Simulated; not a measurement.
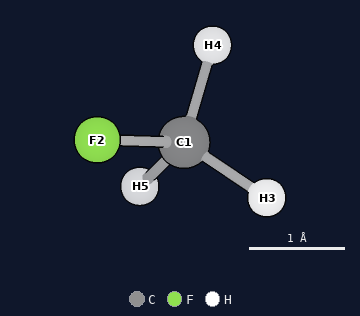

Fig. 1: The structure as given in the input (ball-and-stick view, seen at a tilt; atoms are numbered from 1 in the order of the input). Bond lengths as drawn: C–F 1.38 Å and C–H 1.09 Å.

# CH3F: single-point calculation

- system: CH3F
- method: RKS r2SCAN-D4/def2-TZVPPD

The input adds 3 ghost centres (basis functions without nuclei or electrons, not drawn) at the places of a partner molecule, so the energy is that in the basis of the pair. The geometry: rigid move from PBE0-D4/def2-TZVP.

## Input
```yaml
crystal:
  periodic: [false, false, false]
  atoms:
    - {symbol: C, position_ang: [-0.029856, 0.060050, -1.488929]}
    - {symbol: F, position_ang: [0.291684, 0.906490, -0.449738]}
    - {symbol: H, position_ang: [-0.840115, 0.504591, -2.070606]}
    - {symbol: H, position_ang: [-0.348332, -0.899898, -1.077145]}
    - {symbol: H, position_ang: [0.850873, -0.077563, -2.119686]}
basis:
  gaussian:
    orbitals: "def2-TZVPPD.json"
    ghost_atoms:
      - {symbol: O, position_ang: [0.467755, 0.777187, 6.240263]}
      - {symbol: C, position_ang: [0.105881, -0.279370, 5.964753]}
      - {symbol: S, position_ang: [-0.386284, -1.718874, 5.618530]}
hamiltonian: {xc: r2scan, dispersion: d4}
```

Run on 4 threads of Arm Neoverse V1, 23 GiB of memory available, shared host.

Launched with:
```bash
dft run in.yaml --threads 4 --pin off --events-out ev --progress --plain --max-ram 9574MiB
```

## What the program printed
```
Functional definition: r2SCAN
  name "r2SCAN"
  cite "Furness, Kaplan, Ning, Perdew & Sun, J. Phys. Chem. Lett. 11, 8208 (2020) doi:10.1021/acs.jpclett.0c02405"
  cite "Furness, Kaplan, Ning, Perdew & Sun, J. Phys. Chem. Lett. 11, 9248 (2020) doi:10.1021/acs.jpclett.0c03077"
  parent r2scan
  parameter k0 = 0.174
  parameter k1 = 0.065
  parameter a1 = 4.9479
  exchange = r2scan_x(k0 = k0, k1 = k1, a1 = a1)
  correlation = r2scan_c
1201 factors; their error is unknown
mean field evaluation 1: about -3799.3812 eV, gradient 3.7e1 eV
mean field evaluation 2: about -3798.5230 eV, gradient 4.2e1 eV
mean field evaluation 4: about -3802.3506 eV, gradient 2.4e0 eV
mean field evaluation 8: about -3802.3429 eV, gradient 4.7e-2 eV
mean field -3802.34291611 eV, -139.7335248466 hartree, gradient 2.0e-5 eV, S^2 0.000000; 0 other end points of the search recorded, 0 dependent functions left out
reference -3802.34292846 eV, -139.7335253002 hartree; 9, 9 occupied and 247, 247 virtual orbitals, 1201 factors
Total energy: -3802.34967425 eV, -139.7337732035 hartree
```

## Results in brief

```csv
quantity,value
outcome,converged
total energy,−3802.3497 eV
mean-field energy,−3802.3429 eV
dispersion energy,−0.0067 eV
SCF solution under orbital rotations,stable
wall time,1.9 s (CPU time 6.2 s)
peak memory,0.49 GiB
```
